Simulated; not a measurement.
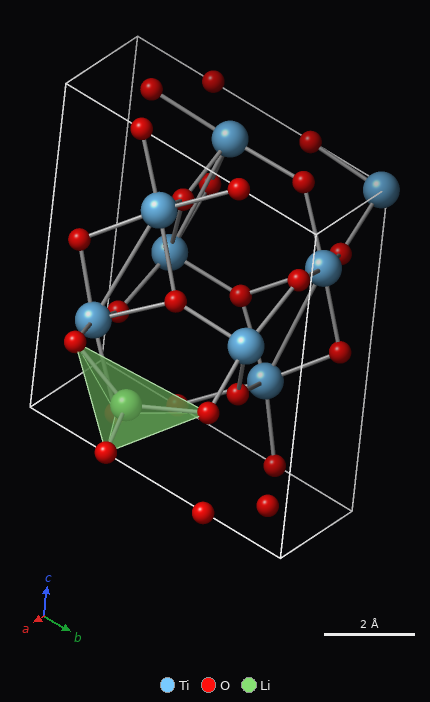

**Figure 1.** The input geometry (polyhedral view of the cell of the calculation, seen slightly off an axis; polyhedra are completed across the faces of the cell).

## Nudged elastic band, with input and output: LiTi₈O₁₆ (charge +1) (part 1 of 3)

System: LiTi₈O₁₆ (defect cell, 25 atoms in the cell, total charge +1).
Method: DFT PBE, scalar-relativistic, plane waves, PAW, no spin polarisation.

The structure derives from an entry of the Crystallography Open Database.

**Input**
```yaml
crystal:
  lattice:
    - [4.6432750182, -4.6432750182, 0.0]
    - [4.6432750182, 4.6432750182, 0.0]
    - [-4.6432750182, 0.0, 5.9277640358]
  atoms:
    - { symbol: Ti, position: [1.0189540053, -0.0184299339, -0.013193027] }
    - { symbol: Ti, position: [0.2324661666, 0.2679718098, 0.4912803639] }
    - { symbol: Ti, position: [0.4676489352, 0.5054023895, -0.0131907967] }
    - { symbol: Ti, position: [0.7586155314, 0.7234750379, 0.4912767757] }
    - { symbol: Ti, position: [0.1433605202, 0.6572895074, 0.2631811651] }
    - { symbol: Ti, position: [0.4014759492, 0.8925442776, 0.7587010968] }
    - { symbol: Ti, position: [0.6196209821, 0.106048987, 0.2631843857] }
    - { symbol: Ti, position: [0.8570279976, 0.3663299085, 0.7587063974] }
    - { symbol: O, position: [0.0017368044, 0.3030637255, 0.0015922521] }
    - { symbol: O, position: [0.2490369436, 0.5563075934, 0.4941589111] }
    - { symbol: O, position: [0.4935122191, 0.8049348365, -0.0024726665] }
    - { symbol: O, position: [0.7498183623, 0.0531595652, 0.5062261402] }
    - { symbol: O, position: [0.8219234415, 0.6252492265, 0.2484042801] }
    - { symbol: O, position: [0.0718202548, 0.8687312533, 0.7437626338] }
    - { symbol: O, position: [0.3200533861, 0.1211450774, 0.2524796267] }
    - { symbol: O, position: [0.5686917524, 0.3800253119, 0.7558748903] }
    - { symbol: O, position: [0.0038072881, 0.6927516639, -0.0024746414] }
    - { symbol: O, position: [0.2562011436, 0.9532235208, 0.5062240304] }
    - { symbol: O, position: [0.499649982, 0.1986943734, 0.0015890717] }
    - { symbol: O, position: [0.7449147521, 0.4380139383, 0.4941578894] }
    - { symbol: O, position: [0.4322216317, 0.6314943974, 0.2524763226] }
    - { symbol: O, position: [0.686986592, 0.8760169804, 0.7558810913] }
    - { symbol: O, position: [0.9262764218, 0.1233223419, 0.2484109283] }
    - { symbol: O, position: [0.1717369, 0.3751934152, 0.7437610041] }
    - { symbol: Li, position: [0.8123222836, 0.3125062688, 0.124850834] }
total_charge: 1
basis:
  ecutwfc: 420
  xc_grid: 2
kpoints:
  mp_grid: { grid: [3, 3, 3], shift: [0.0, 0.0, 0.0] }
hamiltonian:
  xc: pbe
scf:
  occupations: { method: gaussian, width: 0.02 }
output:
  forces: true
neb:
  images: 5
  f_tol: 0.05
  max_iterations: 70
  order_check: false
  final_atoms:
    - { symbol: Ti, position: [0.9826235111, 0.0179720024, -0.0087063974] }
    - { symbol: Ti, position: [0.2178646014, 0.2553790179, 0.4868156143] }
    - { symbol: Ti, position: [0.5088431808, 0.4735240508, -0.0087010968] }
    - { symbol: Ti, position: [0.7691083423, 0.7316394798, 0.4868188349] }
    - { symbol: Ti, position: [0.1516914459, 0.6425338334, 0.2587196361] }
    - { symbol: Ti, position: [0.3697630931, 0.8560459947, 0.763193027] }
    - { symbol: Ti, position: [0.6071982622, 0.1163844686, 0.2587232243] }
    - { symbol: Ti, position: [0.8935931862, 0.4073510648, 0.7631907967] }
    - { symbol: O, position: [-0.0008495784, 0.3063082476, -0.0058748903] }
    - { symbol: O, position: [0.2436654506, 0.5549466139, 0.4975203733] }
    - { symbol: O, position: [0.4999686194, 0.8031797452, 0.0062373662] }
    - { symbol: O, position: [0.7518449464, 0.0530765585, 0.5015957199] }
    - { symbol: O, position: [0.8219994905, 0.6187988564, 0.2437759696] }
    - { symbol: O, position: [0.0702263053, 0.8711927119, 0.7524746414] }
    - { symbol: O, position: [0.3188560489, 0.1300852479, 0.2558421106] }
    - { symbol: O, position: [0.5721053017, 0.375350018, 0.7484109283] }
    - { symbol: O, position: [0.006432411, 0.7032631, 0.0062389959] }
    - { symbol: O, position: [0.2499114136, 0.9487235782, 0.5015890717] }
    - { symbol: O, position: [0.4951358891, 0.188013408, -0.0058810913] }
    - { symbol: O, position: [0.7540180748, 0.4427783683, 0.4975236774] }
    - { symbol: O, position: [0.4371486823, 0.6259630564, 0.2558410889] }
    - { symbol: O, position: [0.6764714734, 0.8732631956, 0.7484077479] }
    - { symbol: O, position: [0.921933425, 0.1251816377, 0.2437738598] }
    - { symbol: O, position: [0.1824075029, 0.3814877809, 0.7524726665] }
    - { symbol: Li, position: [0.5626554349, 0.0626777164, -0.374850834] }
```

Run on 4 threads of Arm Neoverse V1, 24 GiB of memory available, shared host.

Command:
```bash
dft run input.yaml --threads 4 --pin off --max-ram 10240MiB --backend cpu --events-out ev --progress --plain --runs-dir out
```

**Log**
```
Warning: neb: disabling space-group detection — the band's intermediate images generally break the endpoint symmetry, so no spatial operation reduces the k-mesh or symmetrises the density, except that a semilocal band can use its path's symmetry ahead of convergence; time reversal is kept, so that k and −k are solved as one point where they differ and the mesh holds both, and exact exchange and, on two spinor components, a DFT+U term hold to it where the run has them: on two components no moment then forms, and a state that bears one, which a typed moment (crystal.atoms[].spin; refused beside efield: under a hybrid functional) reaches, can lie lower, under hf by electronvolts; crystal.symmetry.detect: false (a key that needs symmetry detection or time reversal refuses this as the deck is read) with time_reversal: false beside it drops time reversal too
Engine: dft, aarch64-unknown-linux-gnu
Pseudopotentials: kind: paw
Pseudopotential: Ti, paw, valence charge 12, recommended cutoff 420 eV (normal), Ti.paw
Pseudopotential: O, paw, valence charge 6, recommended cutoff 420 eV (normal), O.paw
Pseudopotential: Li, paw, valence charge 3, recommended cutoff 420 eV (normal), Li.paw
Functional definition: PBE
  parameter kappa = 0.804
  parameter beta = 0.06672455060314922
  exchange = pbe_x(kappa = kappa, mu = beta*pi^2/3)
  correlation = pbe_c(beta = beta)
parallel-image band execution: 4 concurrent image workers
NEB image 0
Crystal: 25 atoms, lattice volume = 255.605 Å³
Basis set: ecut = 420 eV, 4995 PW (Γ), exchange–correlation on 90×90×108 points (8 copies of the dense FFT grid, shifted against one another)
Bands: 122, of which v1, the nominal top of the filled ones, is band 97 counted from 1 (96 counted from 0)
Symmetry: 1 space group operations
k-points: 14 of 27 (time reversal used)
Non-local potential: Ti, projectors of the file, l = 0: 3, l = 1: 2, l = 2: 3, l = 3: 1
Non-local potential: O, projectors of the file, l = 0: 2, l = 1: 2, l = 2: 1
Non-local potential: Li, projectors of the file, l = 0: 3, l = 1: 2, l = 2: 1
PAW form: soft (Blöchl's): semilocal exchange-correlation on the pseudo side does not see the compensation charge
PAW one-centre angular grid: Ti, 590 points (default); XC on 64 Gauss nodes
PAW one-centre angular grid: O, 110 points (default); XC on 64 Gauss nodes
PAW one-centre angular grid: Li, 110 points (default); XC on 64 Gauss nodes
Initial density: superposition of atomic densities (neutral atoms scaled as one to the charged cell's electrons: chi_scale 0, normalization atom), corrected by the library's trained network
Initial wavefunctions: pseudopotential atomic-orbital guess
Functional: x = pbe(κ = 0.804, μ = 0.2195149727645171), c = pbe(β = 0.06672455060314922)
SCF iter   1: F=—  HF=-29326.252704 eV  |F-HF|=—  |Δ(HF+E_count)|=         —  Δρ=9.68e-3  dr2=2.12e-1  ethr=1.77e-3  ⟨swp⟩=5.1  Hψ=6345  notcnv=0  defer=47
preconditioner: auto → Resta (q_TF=auto, 2.606 Å⁻¹)  ε∞=8.7  [insulator: Δε(μ)=1.984 eV  Ē_g=9.449 eV  σ=0.020 eV  W_gap=1.00  n_scr=68 (ndim 8)  ℏωp=26.3 eV  f_vac=0.018  D(μ)=0.00/eV (n_scr^D=0)  ε∞_Penn≈8.7]
SCF iter   2: F=—  HF=-29326.204283 eV  |F-HF|=—  |Δ(HF+E_count)|=   4.84e-2  Δρ=4.66e-3  dr2=4.27e-2  ethr=1.09e-4  ⟨swp⟩=3.0  Hψ=3400  notcnv=0  defer=267
SCF iter   3: F=—  HF=-29326.200887 eV  |F-HF|=—  |Δ(HF+E_count)|=   3.40e-3  Δρ=2.15e-3  dr2=1.36e-2  ethr=2.20e-5  ⟨swp⟩=2.0  Hψ=2420  notcnv=0  defer=267
SCF iter   4: F=—  HF=-29326.200291 eV  |F-HF|=—  |Δ(HF+E_count)|=   5.96e-4  Δρ=6.54e-4  dr2=1.33e-3  ethr=7.04e-6  ⟨swp⟩=2.0  Hψ=2193  notcnv=0  defer=267
SCF iter   5: F=—  HF=-29326.200598 eV  |F-HF|=—  |Δ(HF+E_count)|=   3.07e-4  Δρ=3.27e-4  dr2=2.77e-4  ethr=6.86e-7  ⟨swp⟩=2.0  Hψ=2196  notcnv=0  defer=267
SCF iter   6: F=—  HF=-29326.200611 eV  |F-HF|=—  |Δ(HF+E_count)|=   1.33e-5  Δρ=1.39e-4  dr2=5.82e-5  ethr=1.43e-7  ⟨swp⟩=2.0  Hψ=2204  notcnv=0  defer=267
SCF iter   7: F=—  HF=-29326.200389 eV  |F-HF|=—  |Δ(HF+E_count)|=   2.22e-4  Δρ=7.51e-5  dr2=1.91e-5  ethr=3.00e-8  ⟨swp⟩=2.0  Hψ=2320  notcnv=0  defer=267
SCF iter   8: F=—  HF=-29326.200390 eV  |F-HF|=—  |Δ(HF+E_count)|=   4.14e-7  Δρ=2.80e-5  dr2=2.63e-6  ethr=9.87e-9  ⟨swp⟩=2.0  Hψ=2113  notcnv=0  defer=267
SCF iter   9: F=—  HF=-29326.200390 eV  |F-HF|=—  |Δ(HF+E_count)|=   6.62e-7  Δρ=8.34e-6  dr2=1.86e-7  ethr=1.36e-9  ⟨swp⟩=2.0  Hψ=2112  notcnv=0  defer=267
SCF iter  10: F=—  HF=-29326.200390 eV  |F-HF|=—  |Δ(HF+E_count)|=   8.45e-8  Δρ=7.98e-6  dr2=1.50e-7  ethr=5.15e-11  ⟨swp⟩=4.0  Hψ=5285  notcnv=0
SCF iter  11: F=-29326.200390 eV  HF=-29326.200390 eV  |F-HF|=3.44e-9  |Δ(HF+E_count)|=   1.31e-8  Δρ=1.80e-6  dr2=1.00e-8  ethr=5.15e-11  ⟨swp⟩=2.0  Hψ=4909  notcnv=0
SCF 1 converged in 11 iterations: F = -29326.200390 eV  dr2 = 1.00e-8
  greatest PAW one-centre occupation: 1.000 electrons in one spin orbital (limit 2), on the Li atom at site 24 (counted from 0), in its partial waves of l = 0
NSCF: frozen V_eff on 14 k-points
NEB image 6
SCF iter   1: F=—  HF=-29326.252753 eV  |F-HF|=—  |Δ(HF+E_count)|=         —  Δρ=9.68e-3  dr2=2.12e-1  ethr=1.77e-3  ⟨swp⟩=5.1  Hψ=6353  notcnv=0  defer=46
SCF iter   2: F=—  HF=-29326.204339 eV  |F-HF|=—  |Δ(HF+E_count)|=   4.84e-2  Δρ=4.66e-3  dr2=4.27e-2  ethr=1.09e-4  ⟨swp⟩=3.0  Hψ=3401  notcnv=0  defer=267
SCF iter   3: F=—  HF=-29326.200949 eV  |F-HF|=—  |Δ(HF+E_count)|=   3.39e-3  Δρ=2.15e-3  dr2=1.36e-2  ethr=2.20e-5  ⟨swp⟩=2.0  Hψ=2420  notcnv=0  defer=267
SCF iter   4: F=—  HF=-29326.200357 eV  |F-HF|=—  |Δ(HF+E_count)|=   5.92e-4  Δρ=6.54e-4  dr2=1.33e-3  ethr=7.04e-6  ⟨swp⟩=2.0  Hψ=2193  notcnv=0  defer=267
SCF iter   5: F=—  HF=-29326.200654 eV  |F-HF|=—  |Δ(HF+E_count)|=   2.97e-4  Δρ=3.27e-4  dr2=2.77e-4  ethr=6.86e-7  ⟨swp⟩=2.0  Hψ=2196  notcnv=0  defer=267
SCF iter   6: F=—  HF=-29326.200673 eV  |F-HF|=—  |Δ(HF+E_count)|=   1.89e-5  Δρ=1.39e-4  dr2=5.83e-5  ethr=1.43e-7  ⟨swp⟩=2.0  Hψ=2204  notcnv=0  defer=267
SCF iter   7: F=—  HF=-29326.200389 eV  |F-HF|=—  |Δ(HF+E_count)|=   2.83e-4  Δρ=7.51e-5  dr2=1.91e-5  ethr=3.00e-8  ⟨swp⟩=2.0  Hψ=2320  notcnv=0  defer=267
SCF iter   8: F=—  HF=-29326.200390 eV  |F-HF|=—  |Δ(HF+E_count)|=   4.18e-7  Δρ=2.79e-5  dr2=2.62e-6  ethr=9.86e-9  ⟨swp⟩=2.0  Hψ=2113  notcnv=0  defer=267
SCF iter   9: F=—  HF=-29326.200390 eV  |F-HF|=—  |Δ(HF+E_count)|=   6.61e-7  Δρ=8.32e-6  dr2=1.87e-7  ethr=1.35e-9  ⟨swp⟩=2.0  Hψ=2112  notcnv=0  defer=267
SCF iter  10: F=—  HF=-29326.200390 eV  |F-HF|=—  |Δ(HF+E_count)|=   8.46e-8  Δρ=8.03e-6  dr2=1.51e-7  ethr=5.15e-11  ⟨swp⟩=4.0  Hψ=5285  notcnv=0
SCF iter  11: F=-29326.200390 eV  HF=-29326.200390 eV  |F-HF|=3.41e-9  |Δ(HF+E_count)|=   1.39e-8  Δρ=1.79e-6  dr2=9.94e-9  ethr=5.15e-11  ⟨swp⟩=2.0  Hψ=4909  notcnv=0
SCF 2 converged in 11 iterations: F = -29326.200390 eV  dr2 = 9.94e-9
[... from here on the iterations of each SCF are left out, up to the last one ...]
NSCF: frozen V_eff on 14 k-points
NEB end point (image 0): max|allowed force component| = 8.263e-3 eV/Å (the criterion of neb.relax_end_points is 1.000e-2)
NEB end point (image 6): max|allowed force component| = 8.263e-3 eV/Å (the criterion of neb.relax_end_points is 1.000e-2)
NEB image 1
preconditioner: auto → Resta (q_TF=auto, 2.606 Å⁻¹)  ε∞=8.8  [insulator: Δε(μ)=1.949 eV  Ē_g=9.421 eV  σ=0.020 eV  W_gap=1.00  n_scr=68 (ndim 8)  ℏωp=26.3 eV  f_vac=0.019  D(μ)=0.00/eV (n_scr^D=0)  ε∞_Penn≈8.8]
SCF 3 converged in 11 iterations: F = -29325.866033 eV  dr2 = 9.91e-9
NEB image 2
preconditioner: auto → Resta (q_TF=auto, 2.606 Å⁻¹)  ε∞=8.8  [insulator: Δε(μ)=1.938 eV  Ē_g=9.402 eV  σ=0.020 eV  W_gap=1.00  n_scr=68 (ndim 8)  ℏωp=26.3 eV  f_vac=0.019  D(μ)=0.00/eV (n_scr^D=0)  ε∞_Penn≈8.8]
SCF 4 converged in 10 iterations: F = -29325.542349 eV  dr2 = 8.45e-8
NEB image 3
preconditioner: auto → Resta (q_TF=auto, 2.606 Å⁻¹)  ε∞=8.8  [insulator: Δε(μ)=1.944 eV  Ē_g=9.396 eV  σ=0.020 eV  W_gap=1.00  n_scr=68 (ndim 8)  ℏωp=26.3 eV  f_vac=0.020  D(μ)=0.00/eV (n_scr^D=0)  ε∞_Penn≈8.8]
SCF 5 converged in 10 iterations: F = -29325.549989 eV  dr2 = 9.93e-8
NEB image 4
SCF 6 converged in 10 iterations: F = -29325.542349 eV  dr2 = 8.50e-8
NEB image 5
SCF 7 converged in 11 iterations: F = -29325.866033 eV  dr2 = 9.70e-9
NEB iter   1: max|band force component| = 1.402e0 eV/Å  barrier→ = 0.6580 eV  barrier← = 0.6580 eV  Δτ_max = 0.0498 Å  (74 SCF iters)
NEB image 1
Initial density: handed on by an earlier stage of this run
Initial wavefunctions: those handed on with the density
preconditioner: auto → Resta (q_TF=auto, 2.606 Å⁻¹)  ε∞=8.6  [insulator: Δε(μ)=2.061 eV  Ē_g=9.524 eV  σ=0.020 eV  W_gap=1.00  n_scr=68 (ndim 8)  ℏωp=26.3 eV  f_vac=0.023  D(μ)=0.00/eV (n_scr^D=0)  ε∞_Penn≈8.6]
SCF 8 converged in 10 iterations: F = -29326.026745 eV  dr2 = 1.05e-8
NEB image 2
preconditioner: auto → Resta (q_TF=auto, 2.606 Å⁻¹)  ε∞=8.6  [insulator: Δε(μ)=2.066 eV  Ē_g=9.508 eV  σ=0.020 eV  W_gap=1.00  n_scr=68 (ndim 8)  ℏωp=26.3 eV  f_vac=0.023  D(μ)=0.00/eV (n_scr^D=0)  ε∞_Penn≈8.6]
SCF 9 converged in 10 iterations: F = -29325.828322 eV  dr2 = 2.30e-8
NEB image 3
preconditioner: auto → Resta (q_TF=auto, 2.606 Å⁻¹)  ε∞=8.6  [insulator: Δε(μ)=2.091 eV  Ē_g=9.504 eV  σ=0.020 eV  W_gap=1.00  n_scr=68 (ndim 8)  ℏωp=26.3 eV  f_vac=0.023  D(μ)=0.00/eV (n_scr^D=0)  ε∞_Penn≈8.6]
SCF 10 converged in 10 iterations: F = -29325.803958 eV  dr2 = 2.75e-8
NEB image 4
SCF 11 converged in 10 iterations: F = -29325.828322 eV  dr2 = 2.29e-8
NEB image 5
SCF 12 converged in 10 iterations: F = -29326.026745 eV  dr2 = 1.05e-8
NEB iter   2: max|band force component| = 6.868e-1 eV/Å  barrier→ = 0.3964 eV  barrier← = 0.3964 eV  Δτ_max = 0.0612 Å  (50 SCF iters)
[... from here on the SCF iterations and repeated set-up lines of each step are left out, up to the last step ...]
NEB image 1
SCF 13 converged in 10 iterations: F = -29326.129036 eV  dr2 = 1.77e-8
NEB image 2
SCF 14 converged in 10 iterations: F = -29325.955426 eV  dr2 = 1.44e-8
NEB image 3
SCF 15 converged in 9 iterations: F = -29325.870107 eV  dr2 = 9.69e-8
NEB image 4
SCF 16 converged in 10 iterations: F = -29325.955426 eV  dr2 = 1.45e-8
NEB image 5
SCF 17 converged in 10 iterations: F = -29326.129036 eV  dr2 = 1.76e-8
NEB iter   3: max|band force component| = 3.083e-1 eV/Å  barrier→ = 0.3303 eV  barrier← = 0.3303 eV  CI = image 3  Δτ_max = 0.0292 Å  (49 SCF iters)
NEB image 1
SCF 18 converged in 8 iterations: F = -29326.145739 eV  dr2 = 9.89e-8
NEB image 2
SCF 19 converged in 8 iterations: F = -29325.991314 eV  dr2 = 7.99e-8
NEB image 3
SCF 20 converged in 9 iterations: F = -29325.914656 eV  dr2 = 3.23e-8
NEB image 4
SCF 21 converged in 8 iterations: F = -29325.991313 eV  dr2 = 8.05e-8
NEB image 5
SCF 22 converged in 8 iterations: F = -29326.145739 eV  dr2 = 9.68e-8
NEB iter   4: max|band force component| = 2.871e-1 eV/Å  barrier→ = 0.2857 eV  barrier← = 0.2857 eV  CI = image 3  Δτ_max = 0.0826 Å  (41 SCF iters)
NEB image 1
SCF 23 converged in 9 iterations: F = -29326.153945 eV  dr2 = 2.56e-8
NEB image 2
SCF 24 converged in 10 iterations: F = -29326.036669 eV  dr2 = 2.80e-8
NEB image 3
SCF 25 converged in 10 iterations: F = -29325.995414 eV  dr2 = 3.24e-8
NEB image 4
SCF 26 converged in 10 iterations: F = -29326.036669 eV  dr2 = 2.83e-8
NEB image 5
SCF 27 converged in 9 iterations: F = -29326.153944 eV  dr2 = 2.52e-8
NEB iter   5: max|band force component| = 2.990e-1 eV/Å  barrier→ = 0.2050 eV  barrier← = 0.2050 eV  CI = image 3  Δτ_max = 0.0414 Å  (48 SCF iters)
NEB image 1
SCF 28 converged in 9 iterations: F = -29326.158699 eV  dr2 = 3.98e-8
NEB image 2
SCF 29 converged in 10 iterations: F = -29326.068730 eV  dr2 = 1.85e-8
NEB image 3
SCF 30 converged in 9 iterations: F = -29326.048552 eV  dr2 = 6.06e-8
NEB image 4
SCF 31 converged in 10 iterations: F = -29326.068731 eV  dr2 = 1.85e-8
NEB image 5
SCF 32 converged in 9 iterations: F = -29326.158699 eV  dr2 = 4.00e-8
NEB iter   6: max|band force component| = 2.517e-1 eV/Å  barrier→ = 0.1518 eV  barrier← = 0.1518 eV  CI = image 3  Δτ_max = 0.0414 Å  (47 SCF iters)
NEB image 1
SCF 33 converged in 8 iterations: F = -29326.158799 eV  dr2 = 7.18e-8
NEB image 2
SCF 34 converged in 10 iterations: F = -29326.091184 eV  dr2 = 1.25e-8
NEB image 3
SCF 35 converged in 9 iterations: F = -29326.098446 eV  dr2 = 3.21e-8
NEB image 4
SCF 36 converged in 10 iterations: F = -29326.091184 eV  dr2 = 1.26e-8
NEB image 5
SCF 37 converged in 8 iterations: F = -29326.158800 eV  dr2 = 7.19e-8
NEB iter   7: max|band force component| = 2.857e-1 eV/Å  barrier→ = 0.1092 eV  barrier← = 0.1092 eV  CI = image 4  Δτ_max = 0.0414 Å  (45 SCF iters)
NEB image 1
SCF 38 converged in 9 iterations: F = -29326.155494 eV  dr2 = 1.88e-8
NEB image 2
SCF 39 converged in 10 iterations: F = -29326.107278 eV  dr2 = 8.91e-9
```

Cost: the PBE path search behind this (25 atoms in its input) took 36 min (wall time) on 4 threads of Arm Neoverse V1. The machine was shared, and the program was a development build.
